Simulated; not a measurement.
Run report: Cs$_{3}$Cl$_{3}$, molecular dynamics

Cs$_{3}$Cl$_{3}$, computed with RKS BLYP/def2-SVP.

The geometry comes from this level: PBE0-D4/def2-SVP. Figures and captions count atoms from 1; the log counts them from 0 in places.

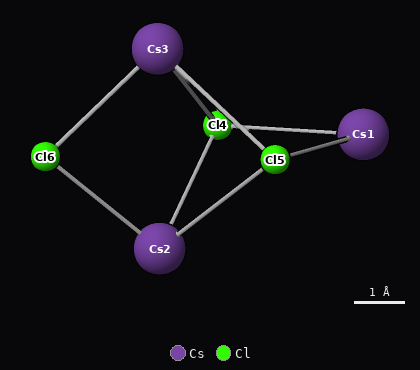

The structure as given in the input (ball-and-stick view, seen at a tilt; atoms are numbered from 1 in the order of the input). Sticks mark near contacts.

**Summary**

```csv
quantity,value
outcome,finished
mean temperature over the second half,962 K
trajectory,"15 steps, 15 fs"
ensemble,nvt_nose_hoover
temperature in the input,1000 K
time step,1 fs
potential energy (last step),−39207.4575 eV
SCF solution under orbital rotations (last step),stable
largest force (length of the vector) (last step),0.479 eV/Å
dipole moment (last step),9.68 D
hardware,"4 threads of Arm Neoverse V1, 23 GiB of memory available, shared host"
wall time,61 s (CPU time 3.8 min)
peak memory,0.42 GiB
```

So short a trajectory is not equilibrated.

**The input**
```yaml
crystal:
  periodic: [false, false, false]
  atoms:
    - {symbol: Cs, position_ang: [-3.233972, -0.472949, 0.900128]}
    - {symbol: Cs, position_ang: [0.553781, -0.871796, -2.014949]}
    - {symbol: Cs, position_ang: [1.244443, 1.135555, 1.512970]}
    - {symbol: Cl, position_ang: [-0.385776, -1.826573, 1.099638]}
    - {symbol: Cl, position_ang: [-1.360987, 1.573296, -0.611927]}
    - {symbol: Cl, position_ang: [3.182503, 0.462476, -0.885849]}
basis:
  gaussian: {orbitals: def2-SVP}
hamiltonian: {xc: {name: BLYP}}
md: {timestep: 1 fs, n_steps: 15, ensemble: nvt_nose_hoover, temperature: 1000, initial_velocities: maxwell_boltzmann, seed: 189}
scf: {omitted_lower_state_checks: [starts]}
```

Run as:
```bash
dft run in.yaml --threads 4 --pin off --events-out ev --progress --plain --max-ram 3916MiB
```

**Output**
```
Functional definition: BLYP
  name "BLYP"
  cite "Becke, Phys. Rev. A 38, 3098 (1988) doi:10.1103/PhysRevA.38.3098"
  cite "Lee, Yang & Parr, Phys. Rev. B 37, 785 (1988) doi:10.1103/PhysRevB.37.785"
  parameter beta = 0.0042
  parameter a = 0.04918
  parameter b = 0.132
  parameter c = 0.2533
  parameter d = 0.349
  exchange = b88_x(beta = beta)
  correlation = lyp_c(a = a, b = b, c = c, d = d)
these checks for a lower state are left out or cut short: starts
1347 factors; their error is unknown
mean field evaluation 1: about -39202.7927 eV, gradient 3.9e1 eV
mean field evaluation 2: about -39135.6596 eV, gradient 1.2e2 eV
mean field evaluation 4: about -39207.4283 eV, gradient 6.3e0 eV
mean field evaluation 8: about -39207.4891 eV, gradient 8.2e-2 eV
mean field -39207.48913082 eV, -1440.8486497670 hartree, gradient 1.6e-5 eV, S^2 0.000000; 0 other end points of the search recorded, 0 dependent functions left out
the calculation of the forces begins
reference -39207.48948460 eV, -1440.8486627683 hartree; 39, 39 occupied and 87, 87 virtual orbitals, 1347 factors
md step     0: t =     0.00 fs  T =  1000.0 K  F+E_penalty+E_count = -39207.48913082 eV  E_kin = 0.517040 eV  conserved = -39206.97209083 eV  (25 SCF iters)
these checks for a lower state are left out or cut short: starts, cluster_reference, orbital_swaps, neighbouring_geometries, increment
1347 factors; their error is unknown
mean field evaluation 16: about -39207.5343 eV, gradient 2.3e-1 eV
mean field -39207.48909717 eV, -1440.8486485302 hartree, gradient 1.6e-5 eV, S^2 0.000000; 0 other end points of the search recorded, 0 dependent functions left out
[... from here on the field's lines of each further geometry are left out, up to the last ...]
md step     1: t =     1.00 fs  T =   999.9 K  F+E_penalty+E_count = -39207.48909717 eV  E_kin = 0.517007 eV  conserved = -39206.97209040 eV  (22 SCF iters)
md step     2: t =     2.00 fs  T =   999.2 K  F+E_penalty+E_count = -39207.48872923 eV  E_kin = 0.516639 eV  conserved = -39206.97209006 eV  (22 SCF iters)
md step     3: t =     3.00 fs  T =   997.9 K  F+E_penalty+E_count = -39207.48803147 eV  E_kin = 0.515942 eV  conserved = -39206.97208957 eV  (22 SCF iters)
md step     4: t =     4.00 fs  T =   995.9 K  F+E_penalty+E_count = -39207.48700991 eV  E_kin = 0.514921 eV  conserved = -39206.97208909 eV  (22 SCF iters)
md step     5: t =     5.00 fs  T =   993.3 K  F+E_penalty+E_count = -39207.48567154 eV  E_kin = 0.513584 eV  conserved = -39206.97208860 eV  (22 SCF iters)
md step     6: t =     6.00 fs  T =   990.1 K  F+E_penalty+E_count = -39207.48402424 eV  E_kin = 0.511939 eV  conserved = -39206.97208787 eV  (23 SCF iters)
md step     7: t =     7.00 fs  T =   986.4 K  F+E_penalty+E_count = -39207.48207749 eV  E_kin = 0.509995 eV  conserved = -39206.97208723 eV  (23 SCF iters)
md step     8: t =     8.00 fs  T =   982.1 K  F+E_penalty+E_count = -39207.47984129 eV  E_kin = 0.507764 eV  conserved = -39206.97208654 eV  (22 SCF iters)
md step     9: t =     9.00 fs  T =   977.2 K  F+E_penalty+E_count = -39207.47732665 eV  E_kin = 0.505256 eV  conserved = -39206.97208573 eV  (23 SCF iters)
md step    10: t =    10.00 fs  T =   971.8 K  F+E_penalty+E_count = -39207.47454562 eV  E_kin = 0.502483 eV  conserved = -39206.97208488 eV  (22 SCF iters)
md step    11: t =    11.00 fs  T =   966.0 K  F+E_penalty+E_count = -39207.47151093 eV  E_kin = 0.499460 eV  conserved = -39206.97208396 eV  (22 SCF iters)
md step    12: t =    12.00 fs  T =   959.7 K  F+E_penalty+E_count = -39207.46823621 eV  E_kin = 0.496201 eV  conserved = -39206.97208305 eV  (22 SCF iters)
md step    13: t =    13.00 fs  T =   953.0 K  F+E_penalty+E_count = -39207.46473556 eV  E_kin = 0.492719 eV  conserved = -39206.97208205 eV  (22 SCF iters)
md step    14: t =    14.00 fs  T =   945.8 K  F+E_penalty+E_count = -39207.46102386 eV  E_kin = 0.489031 eV  conserved = -39206.97208101 eV  (22 SCF iters)
the calculation of the forces begins
reference -39207.45747014 eV, -1440.8474862586 hartree; 39, 39 occupied and 87, 87 virtual orbitals, 1347 factors
these checks for a lower state are left out or cut short: starts
1347 factors; their error is unknown
mean field -39207.45711645 eV, -1440.8474732605 hartree, gradient 1.5e-5 eV, S^2 0.000000; 0 other end points of the search recorded, 0 dependent functions left out
the calculation of the forces begins
reference -39207.45747014 eV, -1440.8474862586 hartree; 39, 39 occupied and 87, 87 virtual orbitals, 1347 factors
md step    15: t =    15.00 fs  T =   938.3 K  F+E_penalty+E_count = -39207.45711645 eV  E_kin = 0.485152 eV  conserved = -39206.97207986 eV  (13 SCF iters)
```

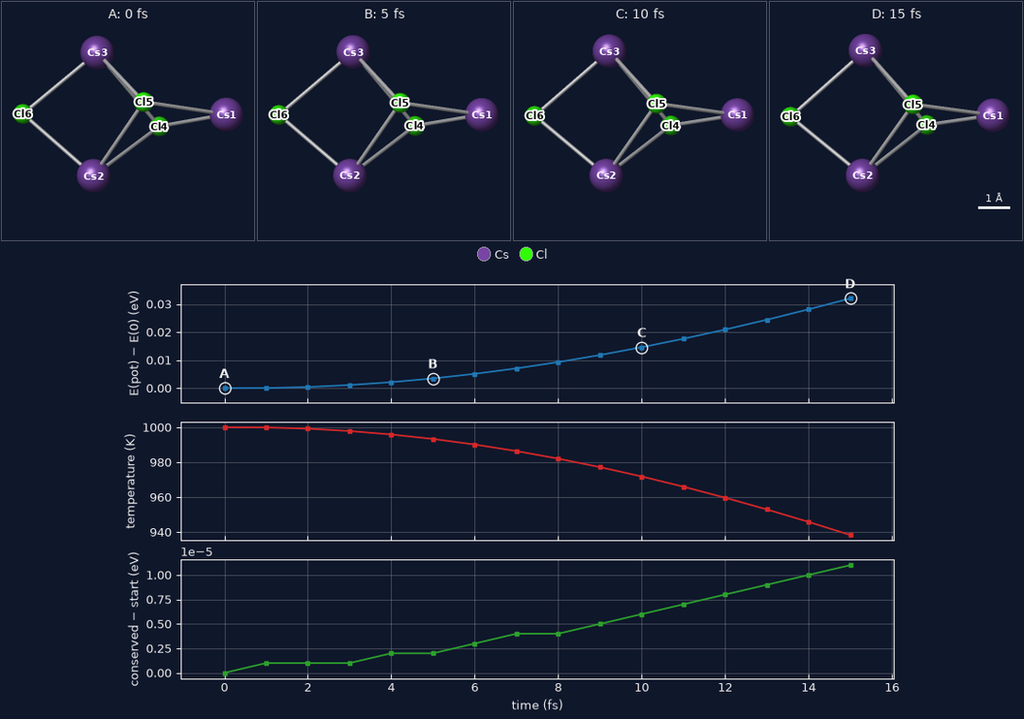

Frames of the molecular dynamics (ball-and-stick, seen at a tilt) above the curves, on which the letters mark them. The trajectory kept here has 16 frames over 15 fs. The temperature starts at 1000 K, ranges from 938 to 1000 K and averages 962 K over the second half. The potential energy ends 0.032 eV above its first value. The conserved quantity stays within 1.1e-05 eV. After an unweighted best fit of the last frame on the first, the root-mean-square displacement is 0.07 Å.

```
Total energy: -39207.45747014 eV, -1440.8474862586 hartree
Atom 0 at    -3.201331    -0.468393     0.856661 Å, force    -0.395127    -0.194287     0.187355 eV/Å
Atom 1 at     0.515592    -0.869833    -2.010320 Å, force    -0.035853    -0.175354    -0.252879 eV/Å
Atom 2 at     1.262312     1.147766     1.582974 Å, force     0.117548     0.022117    -0.109992 eV/Å
Atom 3 at    -0.352661    -1.807439     1.140159 Å, force     0.079664    -0.174687     0.135403 eV/Å
Atom 4 at    -1.420961     1.514891    -0.665472 Å, force     0.126717     0.398676    -0.133090 eV/Å
Atom 5 at     3.163169     0.431524    -0.989670 Å, force     0.107050     0.123535     0.173203 eV/Å
Dipole moment:    -1.889087    -0.190977     0.675283 e Å
Checks for a lower state left out: starts
```

**Trajectory as extended XYZ (Å, eV, eV/Å), 16 frames, from step=0 to step=15**
```
6
Properties=species:S:1:pos:R:3:forces:R:3 step=0 time_fs=0.0 energy=-39207.48913 temperature=1000.0
Cs   -3.2340   -0.4729    0.9001   -0.2143  -0.0318   0.0603
Cs    0.5538   -0.8718   -2.0149   -0.0256  -0.1051  -0.2092
Cs    1.2444    1.1356    1.5130    0.0571   0.1108   0.2022
Cl   -0.3858   -1.8266    1.0996    0.0586  -0.2020   0.1107
Cl   -1.3610    1.5733   -0.6119   -0.0600   0.2011  -0.1116
Cl    3.1825    0.4625   -0.8858    0.1842   0.0269  -0.0524
6
Properties=species:S:1:pos:R:3:forces:R:3 step=1 time_fs=1.0 energy=-39207.48910 temperature=999.9
Cs   -3.2317   -0.4726    0.8972   -0.2270  -0.0415   0.0679
Cs    0.5513   -0.8716   -2.0145   -0.0271  -0.1101  -0.2131
Cs    1.2456    1.1363    1.5176    0.0623   0.1048   0.1784
Cl   -0.3837   -1.8249    1.1021    0.0609  -0.2016   0.1131
Cl   -1.3650    1.5689   -0.6153   -0.0468   0.2140  -0.1115
Cl    3.1809    0.4603   -0.8928    0.1776   0.0344  -0.0349
6
Properties=species:S:1:pos:R:3:forces:R:3 step=2 time_fs=2.0 energy=-39207.48873 temperature=999.2
Cs   -3.2294   -0.4723    0.8942   -0.2396  -0.0515   0.0757
Cs    0.5487   -0.8714   -2.0141   -0.0285  -0.1151  -0.2169
Cs    1.2467    1.1371    1.5222    0.0674   0.0989   0.1550
Cl   -0.3816   -1.8233    1.1046    0.0631  -0.2010   0.1155
Cl   -1.3690    1.5645   -0.6187   -0.0337   0.2269  -0.1116
Cl    3.1794    0.4581   -0.8998    0.1713   0.0418  -0.0177
6
Properties=species:S:1:pos:R:3:forces:R:3 step=3 time_fs=3.0 energy=-39207.48803 temperature=997.9
Cs   -3.2271   -0.4719    0.8913   -0.2523  -0.0617   0.0837
Cs    0.5462   -0.8712   -2.0137   -0.0298  -0.1201  -0.2205
Cs    1.2479    1.1379    1.5269    0.0723   0.0929   0.1320
Cl   -0.3795   -1.8218    1.1071    0.0652  -0.2002   0.1177
Cl   -1.3731    1.5602   -0.6221   -0.0207   0.2400  -0.1120
Cl    3.1779    0.4559   -0.9068    0.1652   0.0490  -0.0008
6
Properties=species:S:1:pos:R:3:forces:R:3 step=4 time_fs=4.0 energy=-39207.48701 temperature=995.9
Cs   -3.2248   -0.4716    0.8884   -0.2649  -0.0721   0.0918
Cs    0.5436   -0.8711   -2.0133   -0.0310  -0.1250  -0.2240
Cs    1.2491    1.1387    1.5315    0.0771   0.0869   0.1094
Cl   -0.3774   -1.8203    1.1097    0.0672  -0.1992   0.1198
Cl   -1.3771    1.5560   -0.6255   -0.0077   0.2532  -0.1127
Cl    3.1765    0.4538   -0.9138    0.1593   0.0561   0.0157
6
Properties=species:S:1:pos:R:3:forces:R:3 step=5 time_fs=5.0 energy=-39207.48567 temperature=993.3
Cs   -3.2226   -0.4712    0.8854   -0.2774  -0.0826   0.1000
Cs    0.5411   -0.8709   -2.0130   -0.0321  -0.1299  -0.2274
Cs    1.2502    1.1395    1.5362    0.0816   0.0809   0.0872
Cl   -0.3752   -1.8189    1.1123    0.0690  -0.1979   0.1219
Cl   -1.3812    1.5519   -0.6290    0.0052   0.2665  -0.1136
Cl    3.1751    0.4517   -0.9208    0.1536   0.0631   0.0319
6
Properties=species:S:1:pos:R:3:forces:R:3 step=6 time_fs=6.0 energy=-39207.48402 temperature=990.1
Cs   -3.2203   -0.4709    0.8825   -0.2899  -0.0933   0.1084
Cs    0.5386   -0.8707   -2.0126   -0.0330  -0.1347  -0.2306
Cs    1.2514    1.1403    1.5409    0.0860   0.0749   0.0654
Cl   -0.3731   -1.8175    1.1149    0.0707  -0.1965   0.1238
Cl   -1.3852    1.5478   -0.6325    0.0180   0.2798  -0.1147
Cl    3.1737    0.4495   -0.9278    0.1482   0.0699   0.0478
6
Properties=species:S:1:pos:R:3:forces:R:3 step=7 time_fs=7.0 energy=-39207.48208 temperature=986.4
Cs   -3.2181   -0.4706    0.8796   -0.3022  -0.1042   0.1168
Cs    0.5360   -0.8706   -2.0123   -0.0339  -0.1395  -0.2337
Cs    1.2526    1.1411    1.5456    0.0902   0.0690   0.0441
Cl   -0.3709   -1.8162    1.1176    0.0723  -0.1949   0.1256
Cl   -1.3892    1.5438   -0.6360    0.0307   0.2931  -0.1161
Cl    3.1724    0.4474   -0.9348    0.1429   0.0765   0.0633
6
Properties=species:S:1:pos:R:3:forces:R:3 step=8 time_fs=8.0 energy=-39207.47984 temperature=982.1
Cs   -3.2159   -0.4703    0.8767   -0.3145  -0.1152   0.1254
Cs    0.5335   -0.8705   -2.0120   -0.0346  -0.1443  -0.2367
Cs    1.2538    1.1419    1.5502    0.0942   0.0630   0.0232
Cl   -0.3687   -1.8149    1.1203    0.0737  -0.1930   0.1273
Cl   -1.3933    1.5398   -0.6396    0.0433   0.3065  -0.1176
Cl    3.1711    0.4454   -0.9418    0.1378   0.0830   0.0784
6
Properties=species:S:1:pos:R:3:forces:R:3 step=9 time_fs=9.0 energy=-39207.47733 temperature=977.2
Cs   -3.2138   -0.4700    0.8738   -0.3266  -0.1263   0.1341
Cs    0.5309   -0.8703   -2.0117   -0.0352  -0.1489  -0.2395
Cs    1.2550    1.1428    1.5549    0.0981   0.0570   0.0028
Cl   -0.3664   -1.8137    1.1230    0.0750  -0.1910   0.1288
Cl   -1.3973    1.5360   -0.6432    0.0557   0.3199  -0.1194
Cl    3.1699    0.4433   -0.9487    0.1329   0.0893   0.0931
6
Properties=species:S:1:pos:R:3:forces:R:3 step=10 time_fs=10.0 energy=-39207.47455 temperature=971.8
Cs   -3.2116   -0.4697    0.8709   -0.3385  -0.1376   0.1429
Cs    0.5284   -0.8702   -2.0114   -0.0357  -0.1535  -0.2421
Cs    1.2562    1.1436    1.5596    0.1018   0.0511  -0.0172
Cl   -0.3642   -1.8125    1.1258    0.0762  -0.1888   0.1302
Cl   -1.4013    1.5322   -0.6468    0.0680   0.3333  -0.1213
Cl    3.1687    0.4413   -0.9556    0.1282   0.0955   0.1075
6
Properties=species:S:1:pos:R:3:forces:R:3 step=11 time_fs=11.0 energy=-39207.47151 temperature=966.0
Cs   -3.2095   -0.4694    0.8680   -0.3503  -0.1488   0.1517
Cs    0.5258   -0.8701   -2.0112   -0.0360  -0.1581  -0.2446
Cs    1.2574    1.1444    1.5643    0.1052   0.0452  -0.0367
Cl   -0.3619   -1.8114    1.1286    0.0772  -0.1863   0.1315
Cl   -1.4053    1.5286   -0.6505    0.0802   0.3466  -0.1234
Cl    3.1675    0.4393   -0.9625    0.1237   0.1015   0.1214
6
Properties=species:S:1:pos:R:3:forces:R:3 step=12 time_fs=12.0 energy=-39207.46824 temperature=959.7
Cs   -3.2074   -0.4691    0.8652   -0.3619  -0.1602   0.1606
Cs    0.5233   -0.8700   -2.0109   -0.0362  -0.1625  -0.2469
Cs    1.2586    1.1452    1.5690    0.1086   0.0394  -0.0557
Cl   -0.3596   -1.8103    1.1314    0.0780  -0.1837   0.1327
Cl   -1.4092    1.5250   -0.6542    0.0921   0.3598  -0.1256
Cl    3.1664    0.4373   -0.9694    0.1193   0.1073   0.1350
6
Properties=species:S:1:pos:R:3:forces:R:3 step=13 time_fs=13.0 energy=-39207.46474 temperature=953.0
Cs   -3.2054   -0.4689    0.8623   -0.3732  -0.1716   0.1695
Cs    0.5207   -0.8700   -2.0107   -0.0362  -0.1669  -0.2491
Cs    1.2598    1.1461    1.5736    0.1117   0.0336  -0.0743
Cl   -0.3573   -1.8093    1.1343    0.0787  -0.1809   0.1337
Cl   -1.4132    1.5215   -0.6579    0.1039   0.3729  -0.1280
Cl    3.1653    0.4353   -0.9762    0.1151   0.1129   0.1481
6
Properties=species:S:1:pos:R:3:forces:R:3 step=14 time_fs=14.0 energy=-39207.46102 temperature=945.8
Cs   -3.2033   -0.4686    0.8595   -0.3843  -0.1829   0.1784
Cs    0.5182   -0.8699   -2.0105   -0.0361  -0.1712  -0.2511
Cs    1.2611    1.1469    1.5783    0.1147   0.0278  -0.0924
Cl   -0.3550   -1.8084    1.1372    0.0793  -0.1779   0.1346
Cl   -1.4171    1.5182   -0.6617    0.1154   0.3859  -0.1305
Cl    3.1642    0.4334   -0.9829    0.1110   0.1183   0.1609
6
Properties=species:S:1:pos:R:3:forces:R:3 step=15 time_fs=15.0 energy=-39207.45712 temperature=938.3
Cs   -3.2013   -0.4684    0.8567   -0.3951  -0.1943   0.1874
Cs    0.5156   -0.8698   -2.0103   -0.0359  -0.1754  -0.2529
Cs    1.2623    1.1478    1.5830    0.1175   0.0221  -0.1100
Cl   -0.3527   -1.8074    1.1402    0.0797  -0.1747   0.1354
Cl   -1.4210    1.5149   -0.6655    0.1267   0.3987  -0.1331
Cl    3.1632    0.4315   -0.9897    0.1071   0.1235   0.1732
```
